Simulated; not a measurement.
# Structure of KAsO₃

KAsO₃ in the triclinic space group P1̄, with a = 7.573 Å, b = 7.580 Å, c = 10.324 Å, α = 85.4°, β = 68.8° and γ = 73.0°. Cell and atoms were relaxed with r²SCAN.

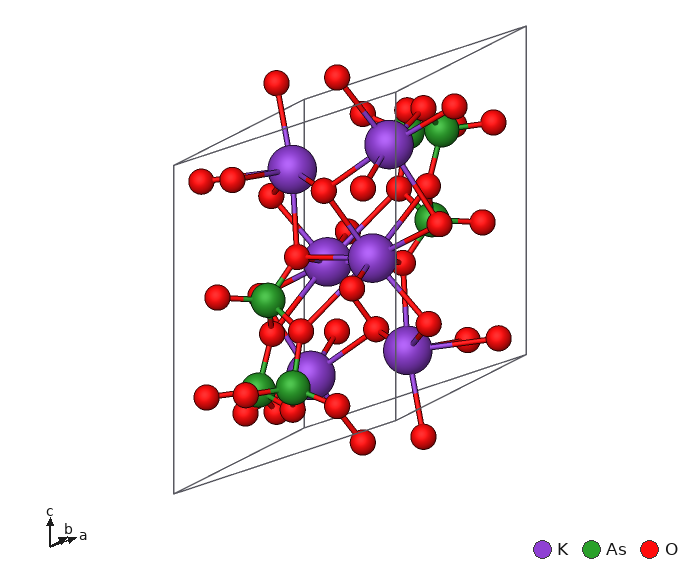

The frame is the conventional cell. Atoms beyond the cell are drawn where they complete the neighbours of those inside.

Of the 6 K atoms in the cell, 2 have six O neighbours, four at 2.67–2.70 Å and two at 2.83–2.92 Å, at the corners of a distorted octahedron. 2 have eight O neighbours, 2.66–3.21 Å away. The other 2 have six O neighbours, 2.68–3.16 Å away. Each As has four O neighbours, 1.63–1.79 Å away, at the corners of a distorted tetrahedron. The AsO₄ tetrahedra share corners with one another. The bonds link all atoms into one three-dimensional net.

With 6 formula units in a cell of 528.3 Å³ the density is 3.06 g/cm³. The run says nothing on whether this crystal structure is the stable one.

The run (cell relaxation, r2SCAN, KAsO3, 30 atoms, k-mesh 4×4×3, cutoff 500 eV) took 7 min on 4 threads of Arm Neoverse V2, shared host.
